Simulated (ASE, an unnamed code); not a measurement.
# Localised basis functions on Pnnm (COD entry) AlH3, size series (2400 atoms), part 2 of 2

Aim: test how closely localised support functions follow the reference on Pnnm (COD entry) AlH3, size series (2400 atoms), and at what cost. A setting counts as converged where the r.m.s. difference of forces stays under 1 % of the r.m.s. force.

unnamed code; Kohn-Sham DFT, PBE, PAW (set soft_2), plane waves.

The cell: 600 Al and 1800 H. Only the Γ point is sampled, in a cell whose shortest periodic width is 27 Å.

So far. Step 3 (Support functions medium): Forces differ from the reference by 0.81 meV/Å r.m.s., 0.22 % of their size, well within a tolerance of 1 %; the energy by -1.8 meV/atom. Step 4 (Truncated density matrix): Forces differ from the reference by 0.80 meV/Å r.m.s., 0.22 % of their size, well within a tolerance of 1 %; the energy by -1.8 meV/atom.

### 6. What the reference run shows (continued)

Density of states as counts of states in windows of 1 eV (from the Fermi level), total and some projections:

| from (eV) | to (eV) | total | H s | Al p | Al s |
| --- | --- | --- | --- | --- | --- |
| -10 | -9 | 0.0 | 0.0 | 0.0 | 0.0 |
| -9 | -8 | 119.3 | 61.7 | 14.2 | 41.3 |
| -8 | -7 | 280.6 | 133.0 | 52.6 | 90.9 |
| -7 | -6 | 217.4 | 105.4 | 53.9 | 55.3 |
| -6 | -5 | 325.6 | 162.3 | 84.1 | 76.0 |
| -5 | -4 | 282.6 | 145.2 | 86.3 | 47.9 |
| -4 | -3 | 590.7 | 314.4 | 247.6 | 21.8 |
| -3 | -2 | 643.2 | 386.6 | 231.3 | 19.7 |
| -2 | -1 | 618.5 | 434.7 | 150.9 | 25.9 |
| -1 | 0 | 504.2 | 416.7 | 68.8 | 10.6 |
| 0 | 1 | 17.8 | 16.5 | 0.9 | 0.1 |
| 1 | 3 | 0.0 | 0.0 | 0.0 | 0.0 |
| 3 | 4 | 283.0 | 34.5 | 78.7 | 153.7 |
| 4 | 5 | 416.3 | 50.6 | 151.2 | 158.4 |

With fixed occupations the program's Fermi level is the highest filled level; weight inside the gap is the broadening of levels at its edges.

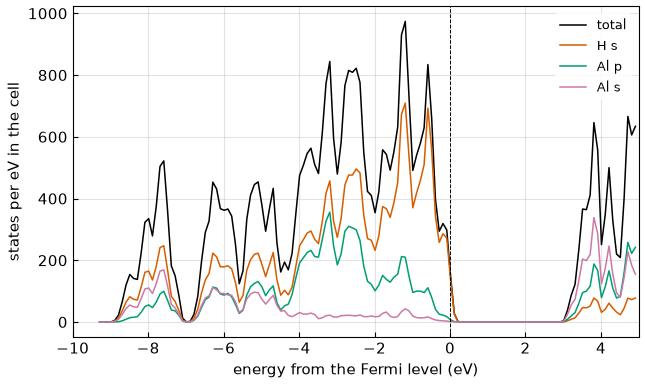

Total and projected density of states, with the broadening of the input.

Not all projections were asked for or kept, so they needn't add up to the total.

The levels nearest the highest filled one (over half full), pooled over k-points and spins:

```
level less the highest filled one (eV)  occupation
                               -0.0275           2
                               -0.0275           2
                                     0           2
                                     0           2
                                     0           2
                                     0           2
                                  3.18           0
                                  3.18           0
                                  3.19           0
                                  3.19           0
                                  3.22           0
                                  3.22           0
```

Mean Löwdin charges: Al +0.70, H -0.21 e (they miss 1.2 % of the electrons, so they add up to more than the cell's charge). The largest share in the top eV of filled states is H s (84 % of the projected weight), and in the lowest eV of empty states Al s (57 % of the projected weight).

### 7. Local order

Bonds and neighbours are counted at the geometry of the runs.

Density 1.31 g/cm³, 9.523 Å³ an atom.

Pair distribution functions g(r), in bins of 0.2 Å:

```
r (Å)  total   H-H  H-Al  Al-Al
 1.60   1.35  0.00  3.60   0.00
 1.80   2.43  0.00  6.50   0.00
 2.00   0.00  0.00  0.00   0.00
 2.20   0.67  1.19  0.00   0.00
 2.40   1.94  3.46  0.00   0.00
 2.60   1.25  2.06  0.00   1.47
 2.80   0.33  0.58  0.00   0.00
 3.00   0.83  0.99  0.71   0.00
 3.20   0.49  0.00  0.65   4.01
 3.40   0.60  0.40  0.56   2.64
 3.60   1.12  0.81  1.77   0.00
 3.80   2.03  1.72  2.82   0.00
 4.00   1.43  1.41  1.71   0.00
 4.20   0.46  0.31  0.76   0.00
 4.40   0.80  1.19  0.35   0.00
 4.60   1.41  1.78  0.31   4.71
 4.80   0.89  0.53  1.58   0.00
 5.00   0.46  0.54  0.27   0.83
 5.20   1.19  1.44  0.75   1.51
 5.40   1.26  1.50  0.71   2.45
 5.60   0.66  0.46  1.08   0.00
 5.80   1.15  1.07  1.20   1.51
 6.00   1.29  0.62  2.52   0.00
 6.20   1.08  1.56  0.53   0.00
 6.40   0.83  0.82  0.74   1.51
 6.60   0.87  1.06  0.62   0.69
 6.80   1.00  0.68  1.30   1.98
 7.00   1.17  1.21  1.30   0.00
```

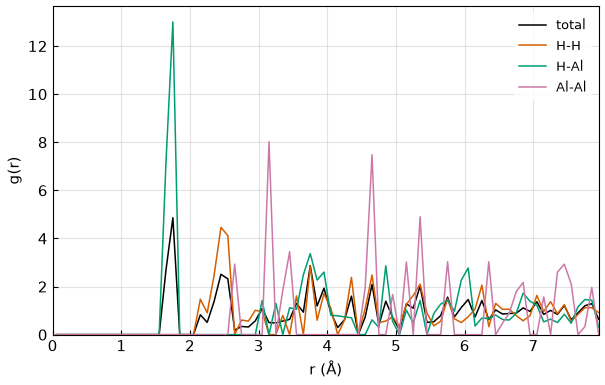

Pair distribution functions.

Bonds by pair of elements; cutoffs follow the first minimum of g(r), held within bounds set by covalent radii, and pairs that aren't listed don't count as bonded:

```
pair A-B  cutoff (Å)  bonds  mean length (Å)  spread (Å)  shortest (Å)  B about A  A about B
    H-Al        2.17   3600             1.74       0.053          1.66          2          6
```

How many atoms have how many bonded neighbours:

```
element  mean     2    6
     Al     6     0  600
      H     2  1800    0
```

First main peaks of g(r), for some of the pairs, lie near 2.47 Å (H-H) and 1.73 Å (H-Al). By these cutoffs all Al atoms have 6 and all H atoms have 2 bonded neighbours.

A closer look about H179, picked at random: 13 atoms, nearest first, numbered in the order of the input, with positions taken from that point.

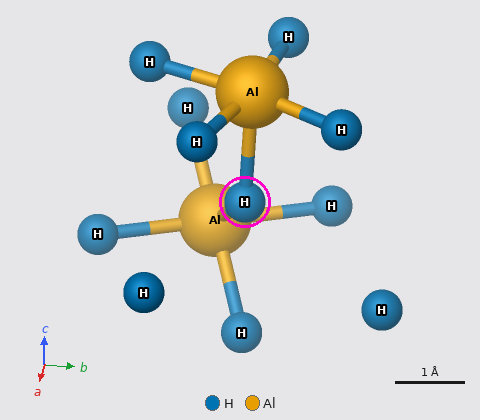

The atoms of the table, within 3.0 Å (arrows a, b, c point along x, y, z); some may hide others; the central atom is ringed.

| atom | x | y | z | distance (Å) | bonds |
| --- | --- | --- | --- | --- | --- |
| H179 | 0.00 | 0.00 | 0.00 | 0.00 | 2 |
| Al170 | -1.28 | -0.57 | -1.10 | 1.78 | 6 |
| Al173 | -0.14 | 0.05 | 1.78 | 1.79 | 6 |
| H160 | 0.00 | 0.00 | -2.21 | 2.21 | 2 |
| H655 | 1.41 | -0.57 | 1.78 | 2.34 | 2 |
| H191 | 0.74 | 1.47 | 1.78 | 2.43 | 2 |
| H188 | -0.78 | -1.53 | 1.78 | 2.47 | 2 |
| H190 | -1.95 | 1.07 | -1.10 | 2.48 | 2 |
| H189 | -0.61 | -2.21 | -1.10 | 2.54 | 2 |
| H187 | -1.78 | 0.39 | 1.78 | 2.55 | 2 |
| H186 | 0.91 | 2.15 | -1.10 | 2.58 | 2 |
| H180 | -2.56 | -1.14 | 0.00 | 2.80 | 2 |
| H660 | 2.82 | -1.14 | 0.00 | 3.04 | 2 |

The column of bonds counts only the pairs H-Al within 2.17 Å; other neighbours, such as metal atoms beside each other in a compound, aren't counted, and periodic images can show an atom twice.

### 8. Outcome

```yaml
free_energy_per_atom: -146.2422 eV/atom
density: 1.308 g/cm³
pressure: 0.1859 GPa
r_m_s_force_component: 0.3613 eV/Å
spacing_of_highest_filled_and_lowest_empty_level: 3.175 eV
wall_time_of_the_3_dft_runs: 85 s
```

What this shows: Against plane waves at 420 eV, the forces differ by 0.81 meV/Å (0.22 %) with support functions medium. Differences between support functions and plane waves include what basis error the plane-wave run still has.

Between filled and empty levels lie 3.18 eV (at Γ alone); a semilocal functional tends to put such gaps too low. Counting bonds as in the table, all Al atoms have 6 and all H atoms have 2 bonded neighbours.

What to keep in mind: The geometry starts from published positions and isn't relaxed at this level: its force components are 0.36 eV/Å r.m.s. The stress is far from hydrostatic: its diagonal is -1.1, 4.2, -2.5 GPa, compression counted positive.

Measured cost of the runs behind these results (unnamed code, AlH3, 2400 atoms, k-mesh 1×1×1, cutoff 420 eV), all on 1 × NVIDIA GB200 with 32 threads of Arm Neoverse V2, shared host:

| run | level | runs | wall time |
| --- | --- | --- | --- |
| SCF and DOS | PBE | 1 | 60 s |
| SCF | PBE, medium-accuracy support functions | 2 | 12 to 14 s each |

[Logs are printed without paths, hosts, clocks, repeated set-up lines and the standing remarks that a program may print on its own settings, such as how far it seeks lower states.]

[Hosts, paths, dates, database ids (printed as entryN), source tags and the programs' standing remarks are cut or masked in the printed files.]
